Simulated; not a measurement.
## Phonon-limited resistivity of Te2Pt (P-3m1)

Question: is the lattice of Te2Pt (P-3m1) stable, and if so, what are its coupling constant and resistivity?

Program: an electronic-structure code. Level of theory: DFT PBE, scalar-relativistic, plane waves, PAW. Results are calculated unless marked as measured.

## Step 1: The starting structure

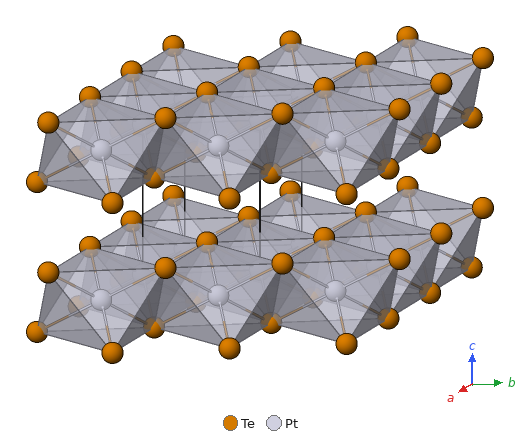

Start, viewed slightly off an axis; tellurium orange, platinum light grey. 2×2×1 cells are drawn. Some periodic images of atoms are drawn too.

## Step 2: Rough relaxation

The start is far from rest, so a relaxation with loose thresholds does the first part.

Contents of input.yaml:

```yaml
crystal:
  lattice:
    - [4.01, 0.0, 0.0]
    - [-2.005, 3.4727618692, 0.0]
    - [0.0, 0.0, 5.201]
  atoms:
    - { symbol: Te, position: [0.3333333333, 0.6666666667, 0.25] }
    - { symbol: Te, position: [0.6666666667, 0.3333333333, 0.75] }
    - { symbol: Pt, position: [0.0, 0.0, 0.0] }
kpoints:
  mp_grid: { grid: [6, 6, 4] }
hamiltonian:
  xc: pbe
scf:
  occupations: { method: gaussian, width: 0.1 }
output:
  forces: true
  stress: true
  eigenvalues: true
relax:
  adjacent_minimum: "off"
  f_tol: 0.05
  max_steps: 80
  cell: { stress_tol: 0.5 }
```

Started as:

```bash
$ dft run input.yaml --threads 4 --pin off --max-ram 10240MiB --backend cpu --events-out ev --progress --plain --runs-dir out
```

Numbers of over 12 decimals in the logs are rounded to 6 here.

What it wrote:

```text
The last accepted step is kept in <dir> (removed where the run ends without a failure and the disk answers)
Engine: dft, x86_64-unknown-linux-gnu
Pseudopotentials: kind: paw
Pseudopotential: Te, paw, valence charge 16, recommended cutoff 420 eV (normal), Te.paw
Pseudopotential: Pt, paw, valence charge 18, recommended cutoff 420 eV (normal), Pt.paw
Functional definition: PBE
  parameter kappa = 0.804
  parameter beta = 0.066725
  exchange = pbe_x(kappa = kappa, mu = beta*pi^2/3)
  correlation = pbe_c(beta = beta)
Crystal: 3 atoms, lattice volume = 72.428 Å³
Basis set: ecut = 420 eV, 1409 PW (Γ), exchange–correlation on 54×54×72 points (8 copies of the dense FFT grid, shifted against one another)
Bands: 30, of which v1, the nominal top of the filled ones, is band 25 counted from 1 (24 counted from 0)
Symmetry: 12 space group operations
Space group: P-3m1 (ITA 164), of the structure as read, at distance tolerance 4.2e-5 Å
k-points: 24 of 144
Non-local potential: Te, projectors of the file, l = 0: 2, l = 1: 2, l = 2: 2, l = 3: 2
Non-local potential: Pt, projectors of the file, l = 0: 3, l = 1: 2, l = 2: 2, l = 3: 1
PAW form: soft (Blöchl's): semilocal exchange-correlation on the pseudo side does not see the compensation charge
PAW one-centre angular grid: Te, 590 points (default); XC on 64 Gauss nodes
PAW one-centre angular grid: Pt, 590 points (default); XC on 64 Gauss nodes
Initial density: superposition of atomic densities (neutral atoms: chi_scale 0, normalization atom), corrected by the library's trained network
Initial wavefunctions: pseudopotential atomic-orbital guess
Functional: x = pbe(κ = 0.804, μ = 0.219515), c = pbe(β = 0.066725)
SCF iter   1: F=—  HF=-26483.951244 eV  |F-HF|=—  |Δ(HF+E_count)|=         —  Δρ=2.76e-3  dr2=5.32e-3  ethr=1.77e-3  ⟨swp⟩=6.2  Hψ=3105  notcnv=0
preconditioner: auto → LDOS  [metal: Δε(μ)=0.084 eV  Ē_g=9.204 eV  σ=0.100 eV  W_gap=0.45  n_scr=22 (ndim 8)  ℏωp=20.5 eV  f_vac=0.015  D(μ)=0.70/eV (n_scr^D=2)  β→1.0]
SCF iter   2: F=—  HF=-26483.952944 eV  |F-HF|=—  |Δ(HF+E_count)|=   1.70e-3  Δρ=2.66e-3  dr2=7.08e-3  ethr=1.06e-5  ⟨swp⟩=2.0  Hψ=1524  notcnv=0  defer=1
SCF iter   3: F=—  HF=-26483.951125 eV  |F-HF|=—  |Δ(HF+E_count)|=   1.82e-3  Δρ=3.73e-4  dr2=1.09e-4  ethr=1.06e-5  ⟨swp⟩=2.0  Hψ=1272  notcnv=0  defer=1
SCF iter   4: F=—  HF=-26483.951102 eV  |F-HF|=—  |Δ(HF+E_count)|=   2.37e-5  Δρ=7.91e-5  dr2=7.85e-6  ethr=2.17e-7  ⟨swp⟩=2.0  Hψ=1273  notcnv=0  defer=1
SCF iter   5: F=—  HF=-26483.951089 eV  |F-HF|=—  |Δ(HF+E_count)|=   1.26e-5  Δρ=2.42e-5  dr2=8.05e-7  ethr=1.57e-8  ⟨swp⟩=2.0  Hψ=1208  notcnv=0  defer=1
SCF iter   6: F=-26483.951089 eV  HF=-26483.951089 eV  |F-HF|=4.00e-10  |Δ(HF+E_count)|=   1.25e-7  Δρ=4.52e-6  dr2=1.80e-8  ethr=2.00e-10  ⟨swp⟩=8.4  Hψ=3225  notcnv=0
SCF 1 converged in 6 iterations: F = -26483.951089 eV  dr2 = 1.80e-8
  greatest PAW one-centre occupation: 1.000 electrons in one spin orbital (limit 2), on the Pt atom at site 2 (counted from 0), in its partial waves of l = 0
relax step   1: F+E_penalty+E_count = -26483.95108887 eV  Δ(F+E_penalty+E_count) = +0.000e0 eV  max|allowed force component| = 1.040e0 eV/Å  Δτ_max = 0.0000 Å  P = +8.630 GPa  Ω = 72.428 Å³  (6 SCF iters, dr2 threshold 1.00e-7 eV, accepted)
Crystal: 3 atoms, lattice volume = 81.150 Å³
Basis set: ecut = 420 eV, 1573 PW (Γ), exchange–correlation on 54×54×72 points (8 copies of the dense FFT grid, shifted against one another)
Initial density: handed on by an earlier stage of this run
Initial wavefunctions: those handed on with the density
iter 1 solved again at ethr=7.70e-4 eV; its pass at ethr=3.10e-3 eV (dr2=3.85e-1 eV) is discarded
SCF iter   1: F=—  HF=-26483.737091 eV  |F-HF|=—  |Δ(HF+E_count)|=         —  Δρ=1.80e-2  dr2=3.87e-1  ethr=7.70e-4  ⟨swp⟩=1.0  Hψ=4344  notcnv=0
preconditioner: auto → LDOS  [metal: Δε(μ)=0.085 eV  Ē_g=8.175 eV  σ=0.100 eV  W_gap=0.42  n_scr=22 (ndim 8)  ℏωp=19.3 eV  f_vac=0.023  D(μ)=1.76/eV (n_scr^D=8)  β→1.0]
SCF iter   2: F=—  HF=-26483.699270 eV  |F-HF|=—  |Δ(HF+E_count)|=   3.78e-2  Δρ=6.65e-3  dr2=4.34e-2  ethr=7.70e-4  ⟨swp⟩=2.2  Hψ=1018  notcnv=0
SCF iter   3: F=—  HF=-26483.694913 eV  |F-HF|=—  |Δ(HF+E_count)|=   4.36e-3  Δρ=1.85e-3  dr2=2.94e-3  ethr=8.68e-5  ⟨swp⟩=2.0  Hψ=1543  notcnv=0
SCF iter   4: F=—  HF=-26483.694428 eV  |F-HF|=—  |Δ(HF+E_count)|=   4.85e-4  Δρ=2.56e-4  dr2=8.98e-5  ethr=5.88e-6  ⟨swp⟩=2.0  Hψ=1265  notcnv=0
SCF iter   5: F=—  HF=-26483.694432 eV  |F-HF|=—  |Δ(HF+E_count)|=   4.48e-6  Δρ=9.74e-5  dr2=9.04e-6  ethr=1.80e-7  ⟨swp⟩=2.0  Hψ=1217  notcnv=0
SCF iter   6: F=-26483.694431 eV  HF=-26483.694431 eV  |F-HF|=5.07e-8  |Δ(HF+E_count)|=   1.16e-6  Δρ=2.03e-5  dr2=2.40e-7  ethr=6.00e-10  ⟨swp⟩=6.5  Hψ=4019  notcnv=0
SCF 2 converged in 6 iterations: F = -26483.694431 eV  dr2 = 2.40e-7
relax step   2: F+E_penalty+E_count = -26483.69443097 eV  Δ(F+E_penalty+E_count) = +2.567e-1 eV  max|allowed force component| = 1.456e0 eV/Å  Δτ_max = 0.1947 Å  P = -7.541 GPa  Ω = 81.150 Å³  energy of the carried Pulay correction = -2.233e-3 eV  (6 SCF iters, dr2 threshold 3.00e-7 eV, rejected (line search))
Crystal: 3 atoms, lattice volume = 77.484 Å³
Basis set: ecut = 420 eV, 1529 PW (Γ), exchange–correlation on 54×54×72 points (8 copies of the dense FFT grid, shifted against one another)
iter 1 solved again at ethr=2.10e-4 eV; its pass at ethr=3.10e-3 eV (dr2=1.05e-1 eV) is discarded
SCF iter   1: F=—  HF=-26484.110763 eV  |F-HF|=—  |Δ(HF+E_count)|=         —  Δρ=1.10e-2  dr2=1.09e-1  ethr=2.10e-4  ⟨swp⟩=1.0  Hψ=3726  notcnv=0
preconditioner: auto → LDOS  [insulator: Δε(μ)=0.230 eV  Ē_g=8.653 eV  σ=0.100 eV  W_gap=0.68  n_scr=22 (ndim 8)  ℏωp=19.8 eV  f_vac=0.015  D(μ)=0.80/eV (n_scr^D=2)  ε∞_Penn≈6.2  β→1.0]
SCF iter   2: F=—  HF=-26484.124715 eV  |F-HF|=—  |Δ(HF+E_count)|=   1.40e-2  Δρ=1.11e-2  dr2=1.70e-1  ethr=2.10e-4  ⟨swp⟩=2.2  Hψ=1424  notcnv=0
SCF iter   3: F=—  HF=-26484.094978 eV  |F-HF|=—  |Δ(HF+E_count)|=   2.97e-2  Δρ=1.10e-3  dr2=6.37e-4  ethr=2.10e-4  ⟨swp⟩=2.0  Hψ=1162  notcnv=0  defer=8
SCF iter   4: F=—  HF=-26484.095133 eV  |F-HF|=—  |Δ(HF+E_count)|=   1.54e-4  Δρ=2.09e-4  dr2=2.59e-5  ethr=1.27e-6  ⟨swp⟩=2.0  Hψ=1272  notcnv=0  defer=9
SCF iter   5: F=—  HF=-26484.095141 eV  |F-HF|=—  |Δ(HF+E_count)|=   7.88e-6  Δρ=5.92e-5  dr2=2.41e-6  ethr=5.18e-8  ⟨swp⟩=2.0  Hψ=1210  notcnv=0  defer=9
SCF iter   6: F=—  HF=-26484.095139 eV  |F-HF|=—  |Δ(HF+E_count)|=   2.10e-6  Δρ=2.27e-5  dr2=4.63e-7  ethr=4.81e-9  ⟨swp⟩=2.0  Hψ=1211  notcnv=0  defer=9
SCF iter   7: F=—  HF=-26484.095139 eV  |F-HF|=—  |Δ(HF+E_count)|=   1.73e-8  Δρ=5.05e-6  dr2=1.76e-8  ethr=9.27e-10  ⟨swp⟩=2.0  Hψ=1208  notcnv=0  defer=9
SCF iter   8: F=-26484.095139 eV  HF=-26484.095139 eV  |F-HF|=4.47e-10  |Δ(HF+E_count)|=   1.09e-8  Δρ=1.01e-6  dr2=5.04e-10  ethr=6.00e-12  ⟨swp⟩=7.9  Hψ=2933  notcnv=0
SCF 3 converged in 8 iterations: F = -26484.095139 eV  dr2 = 5.04e-10
relax step   3: F+E_penalty+E_count = -26484.09513863 eV  Δ(F+E_penalty+E_count) = -1.440e-1 eV  max|allowed force component| = 2.054e-1 eV/Å  Δτ_max = 0.0451 Å  P = -0.859 GPa  Ω = 77.484 Å³  energy of the carried Pulay correction = -1.326e-3 eV  (8 SCF iters, accepted)
[...]
relax step   4: F+E_penalty+E_count = -26484.10016455 eV  Δ(F+E_penalty+E_count) = -5.026e-3 eV  max|allowed force component| = 6.845e-2 eV/Å  Δτ_max = 0.0430 Å  P = -0.353 GPa  Ω = 78.744 Å³  energy of the carried Pulay correction = -1.642e-3 eV  (5 SCF iters, dr2 threshold 3.00e-7 eV, accepted)
[...]
relax step   5: F+E_penalty+E_count = -26484.10263581 eV  Δ(F+E_penalty+E_count) = -2.471e-3 eV  max|allowed force component| = 1.626e-2 eV/Å  Δτ_max = 0.0117 Å  P = +0.053 GPa  Ω = 78.055 Å³  energy of the carried Pulay correction = -1.470e-3 eV  (5 SCF iters, dr2 threshold 3.00e-7 eV, accepted)
Basis set: ecut = 420 eV, 1555 PW (Γ), exchange–correlation on 60×60×80 points (8 copies of the dense FFT grid, shifted against one another)
Initial wavefunctions: pseudopotential atomic-orbital guess (no wavefunctions were taken with the density)
iter 1 solved again at ethr=1.68e-7 eV; its pass at ethr=3.10e-3 eV (dr2=8.39e-5 eV) is discarded
SCF iter   1: F=—  HF=-26484.102606 eV  |F-HF|=—  |Δ(HF+E_count)|=         —  Δρ=3.87e-4  dr2=3.71e-6  ethr=1.68e-7  ⟨swp⟩=3.9  Hψ=4909  notcnv=0
preconditioner: auto → LDOS  [insulator: Δε(μ)=0.180 eV  Ē_g=8.725 eV  σ=0.100 eV  W_gap=0.58  n_scr=22 (ndim 8)  ℏωp=19.7 eV  f_vac=0.020  D(μ)=0.76/eV (n_scr^D=2)  ε∞_Penn≈6.1  β→1.0]
SCF iter   2: F=—  HF=-26484.103898 eV  |F-HF|=—  |Δ(HF+E_count)|=   1.29e-3  Δρ=2.29e-5  dr2=2.62e-7  ethr=7.42e-9  ⟨swp⟩=2.0  Hψ=1321  notcnv=0
SCF iter   3: F=—  HF=-26484.103897 eV  |F-HF|=—  |Δ(HF+E_count)|=   2.94e-7  Δρ=7.83e-6  dr2=6.62e-8  ethr=5.24e-10  ⟨swp⟩=2.0  Hψ=1233  notcnv=0
SCF iter   4: F=—  HF=-26484.103897 eV  |F-HF|=—  |Δ(HF+E_count)|=   1.11e-7  Δρ=2.32e-6  dr2=5.31e-9  ethr=1.32e-10  ⟨swp⟩=2.0  Hψ=1225  notcnv=0
SCF iter   5: F=-26484.103897 eV  HF=-26484.103897 eV  |F-HF|=8.15e-10  |Δ(HF+E_count)|=   5.01e-9  Δρ=1.01e-6  dr2=1.28e-9  ethr=6.00e-12  ⟨swp⟩=6.0  Hψ=2784  notcnv=0
SCF 6 converged in 5 iterations: F = -26484.103897 eV  dr2 = 1.28e-9
relax step   6: F+E_penalty+E_count = -26484.10389750 eV  Δ(F+E_penalty+E_count) = -1.262e-3 eV  max|allowed force component| = 1.632e-2 eV/Å  Δτ_max = 0.0000 Å  P = +0.042 GPa  Ω = 78.055 Å³  stress off target by 1.63e-1 GPa  SCF on the basis re-selected at this cell (its energy is not comparable with the rows above)  (5 SCF iters)
basis re-selected at this cell: Δ(F+E_penalty+E_count) = -1.262e-3 eV, ΔP = -0.011 GPa vs the last step (what re-selecting the basis moved, of the pressure what is left beyond the Pulay correction that the steps carried, after the strain that the cell walked since its last selection, with what the two solves' SCF thresholds leave and, on support functions, any second-order correction that the steps lacked; it is no measure of the basis error at this ecutwfc). The dense FFT grid was sized anew with the basis: this SCF ran on 30×30×40 points, the steps before it on 27×27×36, so part of this shift can come from that change (see relax.cell in the input reference). [rest of the remark cut]
SCF converged after 5 iterations
Free energy (F): -26484.103897 eV
Harris-Foulkes:  -26484.103897 eV  (|F-HF|=8.15e-10)
Internal energy: -26484.100101 eV  (E = F + TS)
E sigma→0 (E₀):  -26484.101999 eV
Entropy (-TS):   -0.003797 eV (-1.266 meV/atom)
Fermi energy:    12.633794 eV
--- Per-component energies (eV) ---
  E_band       = -749.005315
  E_kinetic    = 998.921896
  E_local      = -4745.334934  (includes V_loc(G=0)·N_el)
  E_nonlocal   = -421.574283
  E_hartree    = 2489.910227
  E_xc         = -510.715439
  E_vxc        = -511.620121  (∫ρ·V_xc dr)
  E_paw        = -18779.063358  (= ΣΔE_a)
  E_vpaw       = -1049.216380  (= ΣTr[D̂ρ^β])
  E_aug_tail   = -0.000140  (compensation charges beyond the density's cutoff)
  E_ewald      = -5516.244070
  E_smearing   = -0.003797  (= −TS)
  E_closure    = 0.000000  (closes the sum)
  Σ components = -26484.103897   (vs F -26484.103897, Δ=0.00e0)
--- Forces (eV/Å), atoms counted from 1 ---
  atom   1  Te    -0.00000000    -0.00000000     0.01632057
  atom   2  Te    -0.00000000     0.00000000    -0.01632057
  atom   3  Pt     0.00000000     0.00000000     0.00000000
  max |Σ_I F_I| component: 3.47e-18 eV/Å
--- Stress (GPa, compression-positive) ---
       -0.017945      -0.000000      -0.000000
       -0.000000      -0.017945      -0.000000
       -0.000000      -0.000000       0.162611
  P = ⅓ Tr σ = 0.0422 GPa (0.422 kbar)
--- Band table (eV; the first three rows and the last of 24) ---
  k-point 0: bands = [... 21 lower, 10.0596, 12.1390, 12.1390, 13.7154, 13.7154, 13.8843, 15.5558, 16.5632, ... 1 higher]
  k-point 1: bands = [... 21 lower, 10.1287, 11.8310, 11.8310, 12.5741, 14.2029, 14.2029, 16.0056, 17.4588, ... 1 higher]
  k-point 2: bands = [... 21 lower, 10.4228, 11.1197, 11.5940, 11.5940, 14.6884, 14.6884, 16.7521, 17.7792, ... 1 higher]
  k-point 23: bands = [... 21 lower, 8.8814, 9.2771, 10.0833, 10.0833, 14.7913, 14.7913, 18.1128, 19.1012, ... 1 higher]
--- Relaxed structure (5 steps of the walk, 4 accepted, 1 SCFs on fresh bases) ---
  F+E_penalty+E_count = -26484.10389750 eV   max|allowed force component| = 1.632e-2 eV/Å   (the final SCF, on the basis selected at the relaxed cell)
  cell:  # Å, volume = 78.0545 Å³
    - [4.088807, 0, 0]
    - [-2.044404, 3.541011, 7.22218532205933e-18]
    - [0, 1.0816343669661287e-17, 5.391061]
  atoms:
    - { symbol: Te, position: [0.333333, 0.666667, 0.252660] }
    - { symbol: Te, position: [0.666667, 0.333333, 0.747340] }
    - { symbol: Pt, position: [0, 0, 0] }
```

Wall time 3.6 s (4 threads of Intel Xeon 6975P-C (Granite Rapids), shared host); peak memory 0.49 GiB; 12 s of CPU time.

Step by step:

```
step  energy less that of the first step (eV)  largest force component (eV/Å)  pressure (GPa)  volume (Å³)
   1                                   0.0000                          1.0403            8.63        72.43
   2                                   0.2567                          1.4560           -7.54        81.15
   3                                  -0.1441                          0.2054           -0.86        77.48
   4                                  -0.1491                          0.0684           -0.35        78.74
   5                                  -0.1515                          0.0163            0.05        78.05
  6*                                  -0.1528                          0.0163            0.04        78.05
```

Relaxation steps marked * repeat the geometry before them on a plane-wave basis chosen anew for their cell, so energy and pressure can jump there. Relaxation step 2 was tried and not accepted.

The run keeps the 12 symmetry operations that it works with, so distortions that break them were not tested.

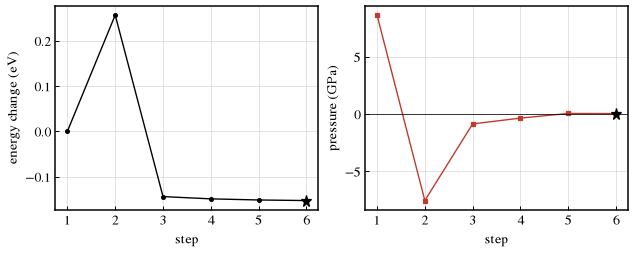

Energy and pressure along the relaxation. Stars mark steps on a basis chosen anew.

```
conventional cell, symmetrised  before  after  change
                         a (Å)   4.010  4.089  +2.0 %
                         b (Å)   4.010  4.089  +2.0 %
                         c (Å)   5.201  5.391  +3.7 %
              volume (Å³/atom)   24.14  26.02  +7.8 %
```

The atoms that moved most (Å, as changes of fractional coordinates times the final cell):

```
atom     dx     dy      dz  length
 Te2  0.000  0.000  -0.014   0.014
 Te1  0.000  0.000   0.014   0.014
```

The relaxed structure:

```cif
data_structure
_symmetry_space_group_name_H-M 'P 1'
_symmetry_Int_Tables_number 1
_cell_length_a 4.0888
_cell_length_b 4.0888
_cell_length_c 5.3911
_cell_angle_alpha 90.000
_cell_angle_beta 90.000
_cell_angle_gamma 120.000
_cell_volume 78.05
loop_
_atom_site_label
_atom_site_type_symbol
_atom_site_fract_x
_atom_site_fract_y
_atom_site_fract_z
_atom_site_occupancy
Te1 Te 0.33333 0.66667 0.25266 1
Te2 Te 0.66667 0.33333 0.74734 1
Pt3 Pt 0.00000 0.00000 0.00000 1
```

Numbers from this step:

```
pressure          : 0.04224 GPa
volume per atom   : 26.02 Å³
metallic on mesh  : yes
gap on the k-mesh : 0 eV
```

The largest force is now 0.016 eV/Å and the largest stress component 0.16 GPa.

## Step 3: Relaxing cell and atoms

The structure is brought to rest under this functional.

Contents of input.yaml:

```yaml
crystal:
  lattice:
    - [4.0888072576, 0.0, 0.0]
    - [-2.0444036288, 3.5410109563, 0.0]
    - [0.0, 0.0, 5.3910612853]
  atoms:
    - { symbol: Te, position: [0.3333333333, 0.6666666667, 0.2526604039] }
    - { symbol: Te, position: [0.6666666667, 0.3333333333, 0.7473395961] }
    - { symbol: Pt, position: [0.0, 0.0, 0.0] }
kpoints:
  mp_grid: { grid: [9, 9, 6] }
hamiltonian:
  xc: pbe
scf:
  occupations: { method: gaussian, width: 0.1 }
output:
  forces: true
  stress: true
  eigenvalues: true
  write_density: true
  write_potential: true
  elf: true
  volumetric_format: npy
relax:
  adjacent_minimum: "off"
  f_tol: 0.005
  max_steps: 80
  cell: { stress_tol: 0.05 }
```

What it wrote:

```text
[the first part of the log is left out]
  E_vxc        = -511.639856  (∫ρ·V_xc dr)
  E_paw        = -18779.100247  (= ΣΔE_a)
  E_vpaw       = -1049.263636  (= ΣTr[D̂ρ^β])
  E_aug_tail   = -0.000118  (compensation charges beyond the density's cutoff)
  E_ewald      = -5540.311206
  E_smearing   = -0.006758  (= −TS)
  E_closure    = 0.000000  (closes the sum)
  Σ components = -26484.103283   (vs F -26484.103283, Δ=0.00e0)
--- Forces (eV/Å), atoms counted from 1 ---
  atom   1  Te    -0.00000000    -0.00000000     0.00011404
  atom   2  Te     0.00000000     0.00000000    -0.00011404
  atom   3  Pt     0.00000000     0.00000000     0.00000000
  max |Σ_I F_I| component: 1.45e-19 eV/Å
--- Stress (GPa, compression-positive) ---
        0.001991       0.000000      -0.000000
        0.000000       0.001991       0.000000
       -0.000000       0.000000       0.002631
  P = ⅓ Tr σ = 0.0022 GPa (0.022 kbar)
--- Band table (eV; the first three rows and the last of 62) ---
[...]
--- Relaxed structure (5 steps of the walk, 4 accepted, 1 SCFs on fresh bases) ---
[...]
cell:  # Å, volume = 77.6084 Å³
    - [4.091376, 0, -1.9175370422326662e-18]
    - [-2.045688, 3.543236, 1.284506254807402e-19]
    - [-2.528258012709142e-18, -1.264129006354589e-18, 5.353515]
  atoms:
    - { symbol: Te, position: [0.333333, 0.666667, 0.254336] }
    - { symbol: Te, position: [0.666667, 0.333333, 0.745664] }
    - { symbol: Pt, position: [0, 0, 0] }
```

Wall time 7 s (4 threads); peak memory 0.55 GiB; 25 s of CPU time.

The steps of the relaxation:

```
step  energy less that of the first step (eV)  largest force component (eV/Å)  pressure (GPa)  volume (Å³)
   1                                   0.0000                          0.0193           -0.03        78.05
   2                                   0.0004                          0.0791           -0.06        77.39
   3                                  -0.0003                          0.0008           -0.02        77.82
   4                                  -0.0004                          0.0044           -0.01        77.72
   5                                  -0.0005                          0.0001            0.00        77.61
   6                                  -0.0004                          0.0001            0.00        77.61
```

The log counts 1 steps on a newly chosen plane-wave basis, not all of them marked here; energy and pressure can jump at such steps. Relaxation step 2 was tried and not accepted.

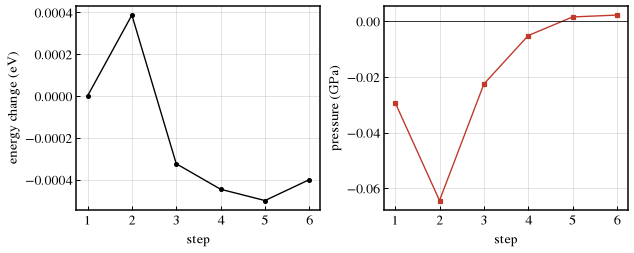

Energy and pressure along the relaxation.

```
conventional cell, symmetrised  before  after  change
                         a (Å)   4.089  4.091  +0.1 %
                         b (Å)   4.089  4.091  +0.1 %
                         c (Å)   5.391  5.354  -0.7 %
              volume (Å³/atom)   26.02  25.87  -0.6 %
```

Final coordinates:

```xyz
3
Lattice="4.0914 0.0000 0.0000 -2.0457 3.5432 0.0000 0.0000 0.0000 5.3535" Properties=species:S:1:pos:R:3 pbc="T T T"
Te    0.0000    2.3622    1.3616
Te    2.0457    1.1811    3.9919
Pt    0.0000    0.0000    0.0000
```

This step gave:

- pressure: 0.002204 GPa
- volume per atom: 25.87 Å³

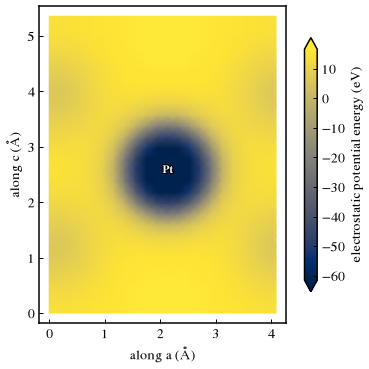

Electrostatic potential energy in the ac plane at fractional y = 0.000, with atoms of Pt within 0.2 Å of it. With pseudopotentials it is smooth inside the atoms' cores, unlike the true potential. The map starts off the cell's origin, so that atoms lie inside it.

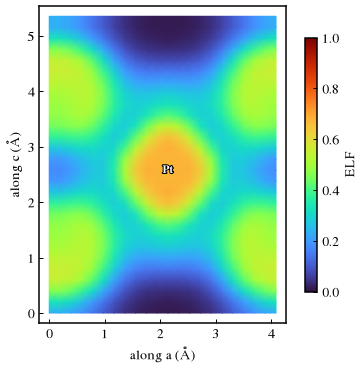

ELF in the ac plane at fractional y = 0.000, with atoms of Pt within 0.2 Å of it. It is the smooth field of the valence electrons, not physical close to the nuclei. The map starts off the cell's origin, so that atoms lie inside it.

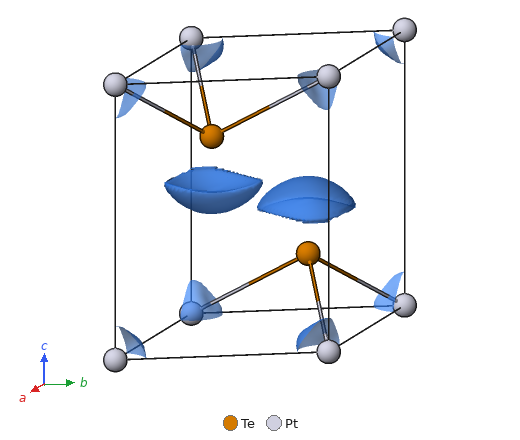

Surface of ELF = 0.63. Bonds to atoms that aren't drawn are left out.

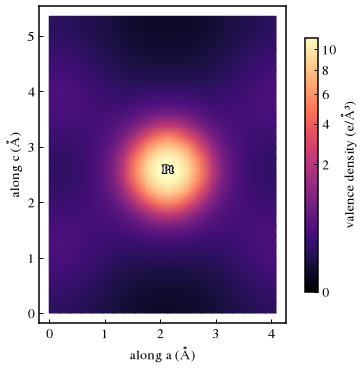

Valence density in the ac plane at fractional y = 0.000, with atoms of Pt within 0.2 Å of it. It is the smooth field of the valence electrons, not physical close to the nuclei. The map starts off the cell's origin, so that atoms lie inside it. The colour scale is stretched toward low values.

The largest force is now 1.1e-4 eV/Å and the largest stress component 0.0026 GPa.

[end of part 1 of 4]

[Logs are printed without paths, hosts, clocks, repeated set-up lines and the standing remarks that a program may print on its own settings, such as how far it seeks lower states.]

[Hosts, paths, dates, database ids (printed as entryN), source tags and the programs' standing remarks are cut or masked in the printed files.]
